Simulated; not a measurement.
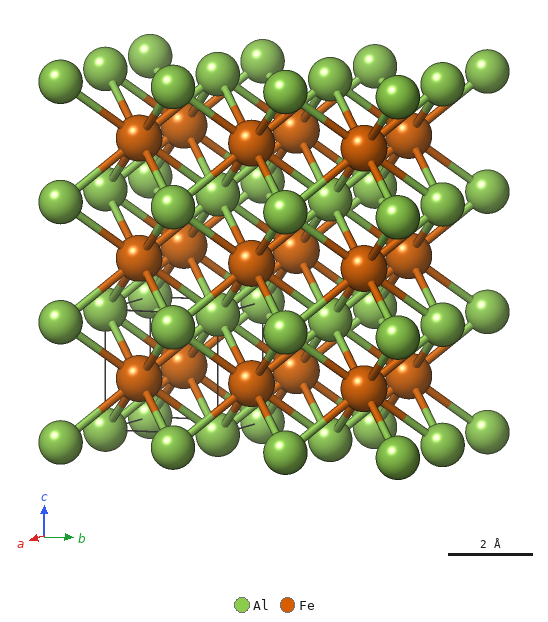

Fig. 1: The input geometry (ball-and-stick view of the cell of the calculation, repeated 2 × 3 × 3, seen slightly off an axis).

## Run report: AlFe, field-gradient calculation

AlFe (2 atoms in the cell), computed with DFT, PBE, plane waves, PAW, spin-polarised.

The structure derives from an entry of the Crystallography Open Database. Figures and captions count atoms from 1; the log counts them from 0 in places.

**Input**
```yaml
crystal:
  lattice:
    - [2.91, 0.0, 0.0]
    - [0.0, 2.91, 0.0]
    - [0.0, 0.0, 2.91]
  atoms:
    - { symbol: Al, position: [0.0, 0.0, 0.0] }
    - { symbol: Fe, position: [0.5, 0.5, 0.5], spin: 3.0 }
magnetization:
  spin_polarized: true
kpoints:
  mp_grid: { grid: [11, 11, 11] }
scf:
  occupations: { method: fermi_dirac, width: 0.05 }
hamiltonian:
  xc: pbe
  pseudopotentials: { kind: paw }
output:
  forces: true
  stress: true
  populations: true
  efg:
    quadrupole_moments_barn: { Al: 0.1466, Fe: 0.16 }
    contact_densities: true
accuracy: medium
```

Launch command:
```bash
dft run input.yaml --threads 1 --pin off --max-ram 3072MiB --backend cpu --events-out ev --progress --plain --runs-dir out
```

**What the program printed**
```
Engine: dft, aarch64-unknown-linux-gnu
Pseudopotentials: kind: paw
Pseudopotential: Al, paw, valence charge 3, recommended cutoff 420 eV (normal), Al.paw
Pseudopotential: Fe, paw, valence charge 16, recommended cutoff 420 eV (normal), Fe.paw
Functional definition: PBE
  parameter kappa = 0.804
  parameter beta = 0.06672455060314922
  exchange = pbe_x(kappa = kappa, mu = beta*pi^2/3)
  correlation = pbe_c(beta = beta)
Crystal: 2 atoms, lattice volume = 24.642 Å³
Basis set: ecut = 420 eV, 461 PW (Γ), exchange–correlation on 40×40×40 points (8 copies of the dense FFT grid, shifted against one another)
Bands: 15, of which v1, the nominal top of the filled ones, is band 10 counted from 1 (9 counted from 0)
Symmetry: 48 space group operations
Space group: Pm-3m (ITA 221), of the structure as read, at distance tolerance 2.9e-5 Å
Magnetic group: BNS 221.92 (UNI 1594), of the structure as read, at distance tolerance 2.9e-5 Å
k-points: 56 of 1331
Non-local potential: Al, projectors of the file, l = 0: 2, l = 1: 2, l = 2: 1
Non-local potential: Fe, projectors of the file, l = 0: 3, l = 1: 2, l = 2: 3, l = 3: 1
PAW form: soft (Blöchl's): semilocal exchange-correlation on the pseudo side does not see the compensation charge
PAW one-centre angular grid: Al, 110 points (default); XC on 64 Gauss nodes
PAW one-centre angular grid: Fe, 590 points (default); XC on 64 Gauss nodes
Initial density: superposition of atomic densities (chi_scale 0.1, normalization cell)
Starting moments: Σ|m| = 3 μB on 1 of 2 sites
Initial wavefunctions: pseudopotential atomic-orbital guess
Functional: x = pbe(κ = 0.804, μ = 0.2195149727645171), c = pbe(β = 0.06672455060314922)
SCF iter   1: F=—  HF=-5018.786549 eV  |F-HF|=—  |Δ(HF+E_count)|=         —  Δρ=1.86e-1 (↑1.86e-1 ↓1.00e-1)  dr2=1.54e0  dr2_m=4.49e0  M=0.957 μB ∫|m|=1.144 μB  β_m=0.30  ethr=3.10e-3  ⟨swp⟩=4.2  Hψ=7600  notcnv=0
Mixer restart at iter 1: flushing history
preconditioner: auto → none  [metal: Δε(μ)=0.047 eV  Ē_g=8.647 eV  σ=0.050 eV  W_gap=0.23  n_scr=6 (ndim 8)  ℏωp=24.8 eV  f_vac=0.000  D(μ)=2.35/eV (n_scr^D=26)  sad-step TF]
SCF iter   2: F=—  HF=-5017.896776 eV  |F-HF|=—  |Δ(HF+E_count)|=   8.90e-1  Δρ=9.86e-2 (↑9.86e-2 ↓9.38e-2)  dr2=1.65e-1  dr2_m=2.05e0  M=0.979 μB ∫|m|=1.176 μB  β_m=0.52  ethr=3.10e-3  ⟨swp⟩=2.8  Hψ=3747  notcnv=0  defer=70
SCF iter   3: F=—  HF=-5019.277084 eV  |F-HF|=—  |Δ(HF+E_count)|=    1.38e0  Δρ=1.06e-1 (↑1.06e-1 ↓2.01e-2)  dr2=2.64e0  dr2_m=4.98e-1  M=0.785 μB ∫|m|=0.941 μB  β_m=0.43  ethr=8.69e-4  ⟨swp⟩=3.5  Hψ=4155  notcnv=0  defer=70
SCF iter   4: F=—  HF=-5018.571282 eV  |F-HF|=—  |Δ(HF+E_count)|=   7.06e-1  Δρ=1.66e-2 (↑6.06e-3 ↓1.66e-2)  dr2=2.31e-2  dr2_m=2.84e-2  M=0.726 μB ∫|m|=0.878 μB  β_m=0.71  ethr=8.69e-4  ⟨swp⟩=2.9  Hψ=4510  notcnv=0  defer=80
SCF iter   5: F=—  HF=-5018.613882 eV  |F-HF|=—  |Δ(HF+E_count)|=   4.26e-2  Δρ=5.94e-3 (↑5.94e-3 ↓5.88e-3)  dr2=2.54e-2  dr2_m=3.84e-4  M=0.712 μB ∫|m|=0.838 μB  β_m=0.86  ethr=1.22e-4  ⟨swp⟩=2.6  Hψ=3326  notcnv=0  defer=70
SCF iter   6: F=—  HF=-5018.612939 eV  |F-HF|=—  |Δ(HF+E_count)|=   9.43e-4  Δρ=1.26e-3 (↑1.26e-3 ↓4.86e-4)  dr2=1.95e-4  dr2_m=1.60e-4  M=0.711 μB ∫|m|=0.824 μB  β_m=0.79  ethr=1.22e-4  ⟨swp⟩=2.2  Hψ=2613  notcnv=0  defer=70
SCF iter   7: F=—  HF=-5018.612928 eV  |F-HF|=—  |Δ(HF+E_count)|=   1.11e-5  Δρ=4.79e-4 (↑4.79e-4 ↓2.21e-4)  dr2=9.04e-5  dr2_m=4.45e-6  M=0.711 μB ∫|m|=0.822 μB  β_m=0.89  ethr=1.03e-6  ⟨swp⟩=1.9  Hψ=2147  notcnv=0  defer=70
SCF iter   8: F=—  HF=-5018.612946 eV  |F-HF|=—  |Δ(HF+E_count)|=   1.81e-5  Δρ=8.51e-5 (↑8.51e-5 ↓2.27e-5)  dr2=2.01e-6  dr2_m=3.88e-7  M=0.711 μB ∫|m|=0.822 μB  β_m=0.95  ethr=4.76e-7  ⟨swp⟩=2.2  Hψ=2051  notcnv=0  defer=70
SCF iter   9: F=—  HF=-5018.612946 eV  |F-HF|=—  |Δ(HF+E_count)|=   1.85e-7  Δρ=1.05e-5 (↑1.05e-5 ↓2.60e-6)  dr2=2.60e-8  dr2_m=7.25e-9  M=0.711 μB ∫|m|=0.822 μB  β_m=0.97  ethr=1.06e-8  ⟨swp⟩=2.1  Hψ=2209  notcnv=0  defer=70
SCF iter  10: F=—  HF=-5018.612946 eV  |F-HF|=—  |Δ(HF+E_count)|=   6.06e-9  Δρ=3.12e-6 (↑1.97e-6 ↓3.12e-6)  dr2=5.48e-9  dr2_m=9.62e-11  M=0.711 μB ∫|m|=0.822 μB  β_m=0.94  ethr=1.37e-10  ⟨swp⟩=1.7  Hψ=2003  notcnv=0  defer=70
SCF iter  11: F=-5018.612946 eV  HF=-5018.612946 eV  |F-HF|=5.37e-11  |Δ(HF+E_count)|=  1.10e-10  Δρ=3.33e-7 (↑1.66e-7 ↓3.33e-7)  dr2=6.21e-11  dr2_m=1.78e-12  M=0.711 μB ∫|m|=0.822 μB  ethr=2.88e-11  ⟨swp⟩=4.6  Hψ=5629  notcnv=0
SCF 1 converged in 11 iterations: F = -5018.612946 eV  dr2 = 6.21e-11
  greatest PAW one-centre occupation: 1.001 electrons in one spin orbital (limit 2), on the Fe atom at site 1 (counted from 0), in its partial waves of l = 1
```

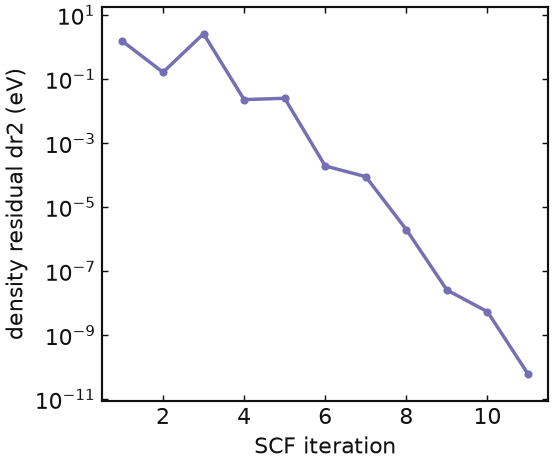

Fig. 2: Convergence of the self-consistent field: density residual dr2 against the SCF iteration. The residual comes down, with one marked jump up, by a factor of about 15, at step 3.

```
the search or the solves at the SCF's close seem to have found levels that the self-consistency loop had missed (the run counts 1). By its estimate they hold under 1e-12 electrons; where the run keeps them, the occupations were computed again with them
SCF converged after 11 iterations
Magnetization: 0.7108 μB (9.8554 up, 9.1446 down)
Absolute magnetization: 0.8220 μB (∫|ρ↑−ρ↓|, with the PAW one-centre terms)
Spin contamination: 0.0087 ħ² per cell (⟨S²⟩ above its minimum at these occupations)
Per-site moments (μB) at R_I (Å): [(-0.030167288653879323, 1.0395552440677456), (0.7489195682592392, 1.0395552440677456)]
Free energy (F): -5018.612946 eV
Harris-Foulkes:  -5018.612946 eV  (|F-HF|=5.37e-11)
Internal energy: -5018.593905 eV  (E = F + TS)
E sigma→0 (E₀):  -5018.603426 eV
Entropy (-TS):   -0.019041 eV (-9.521 meV/atom)
Fermi energy:    13.500476 eV
--- Per-component energies (eV) ---
  E_band       = -258.069969
  E_kinetic    = 379.993708
  E_local      = -2784.289751  (includes V_loc(G=0)·N_el)
  E_nonlocal   = 226.729178
  E_hartree    = 1202.572954
  E_xc         = -159.278345
  E_vxc        = -182.950735  (∫ρ·V_xc dr)
  E_paw        = -1833.561330  (= ΣΔE_a)
  E_vpaw       = -302.698517  (= ΣTr[D̂ρ^β])
  E_aug_tail   = 0.000783  (compensation charges beyond the density's cutoff)
  E_ewald      = -2050.761102
  E_smearing   = -0.019041  (= −TS)
  E_closure    = 0.000000  (closes the sum)
  Σ components = -5018.612946   (vs F -5018.612946, Δ=0.00e0)
--- Forces (eV/Å), atoms counted from 1 ---
  atom   1  Al    -0.00000000    -0.00000000     0.00000000
  atom   2  Fe     0.00000000    -0.00000000     0.00000000
  max |Σ_I F_I| component: 7.15e-29 eV/Å
--- Stress (GPa, compression-positive) ---
       -5.966370      -0.000000       0.000000
        0.000000      -5.966370       0.000000
        0.000000       0.000000      -5.966370
  P = ⅓ Tr σ = -5.9664 GPa (-59.664 kbar)
--- PAW observables at the nuclei: V_zz in 10²¹ V/m², potentials from the cell's mean, atoms counted from 1 ---
  atom   1  Al V_zz =    -0.000000   η = 0.0000   by run symmetry: forbidden   C_q = -0.0000 MHz
            electrostatic potential = -1235.904176 V   contact ρ = 10083.543432 e/Å³   contact ρ_s (e/Å³): all electrons -0.513745, valence -0.511895
  atom   2  Fe V_zz =    -0.000000   η = 0.0000   by run symmetry: forbidden   C_q = -0.0000 MHz
            electrostatic potential = -3209.248281 V   contact ρ = 100571.890082 e/Å³   contact ρ_s (e/Å³): all electrons -0.899129, valence +0.813788
--- Band table (eV; the first three rows and the last of 112) ---
  k-point 0 ↑: bands = ["-73.2218", "-39.2834", "-39.2834", "-39.2834", "3.2435", "11.0677", "11.0677", "13.0767", "13.0767", "13.0767", "19.5813", "19.5813", "19.5813", "22.5699", "22.5699"]
  k-point 1 ↑: bands = ["-73.2215", "-39.2876", "-39.2831", "-39.2831", "3.3948", "11.0512", "11.1108", "12.9900", "12.9900", "13.0857", "18.3896", "19.7976", "19.7976", "22.5360", "23.6368"]
  k-point 2 ↑: bands = ["-73.2206", "-39.2988", "-39.2822", "-39.2822", "3.8442", "10.9248", "11.2294", "12.7739", "12.7739", "13.1100", "16.5951", "20.4050", "20.4050", "22.4380", "25.0253"]
  k-point 55 ↓: bands = ["-72.3807", "-38.5138", "-38.5137", "-38.5137", "10.2304", "10.4385", "10.4385", "14.3072", "14.3072", "15.6978", "16.5262", "16.5262", "17.4311", "19.7669", "19.7669"]
--- Löwdin populations: 2 sites ---
  site symbol       q [e]    m [muB]
     0     Al      3.1678    -0.0686
     1     Fe     15.6745     0.7786
  spilling = 0.008304 (of n_electrons = 19.000000)
```

**File populations.tsv**
```
# site	symbol	l	j	q_up	q_dn
# orbitals = lowdin
# n_electrons = 19.000000
# spilling = 0.008304
0	Al	0_3S	-	0.430579	0.450705
0	Al	1_3P	-	1.119022	1.167455
1	Fe	0_3S	-	0.978868	0.979399
1	Fe	0_4S	-	0.244241	0.243618
1	Fe	1_3P	-	2.994432	2.994300
1	Fe	2_3D	-	4.009016	3.230593
```

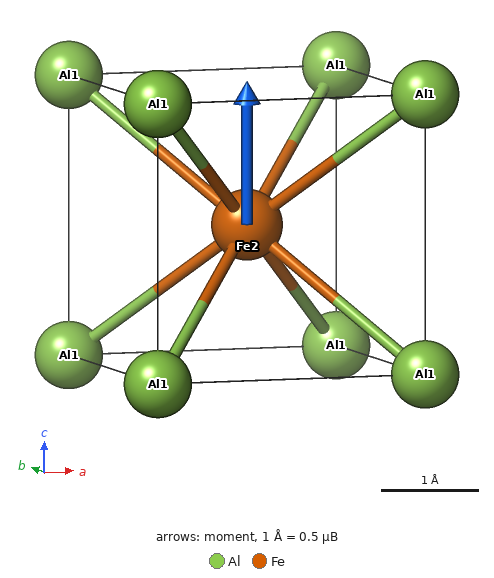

Fig. 3: Magnetic moments of the sites as blue arrows (ball-and-stick view of the cell of the calculation, seen slightly off an axis; atoms are numbered from 1 in the order of the input); small moments hardly show. The run is collinear, so the axis drawn is arbitrary. Site moments: Fe2 (0.75 μB). They are counted near the atoms and needn't add up to the moment of the cell.

**Key numbers**

- outcome: converged
- space group (tolerance 0.01 Å): Pm-3m (221)
- electrons treated: 19
- free energy: −5018.6129 eV
- Fermi energy: 13.500 eV
- net moment of the cell: 0.71 μB
- integrated absolute moment: 0.82 μB
- pressure: −5.97 GPa
- field gradient V_zz (10²¹ V/m²): zero at all sites
- largest force (length of the vector): under 0.001 eV/Å
- hardware: 1 thread of Arm Neoverse V2, 24 GiB of memory available, shared host
- wall time: 6.4 s
- peak memory: 0.36 GiB

Settings chosen away from the usual ones: accuracy = "medium". The cell is under a tension of 6.0 GPa at this level, so it is not at its equilibrium volume.
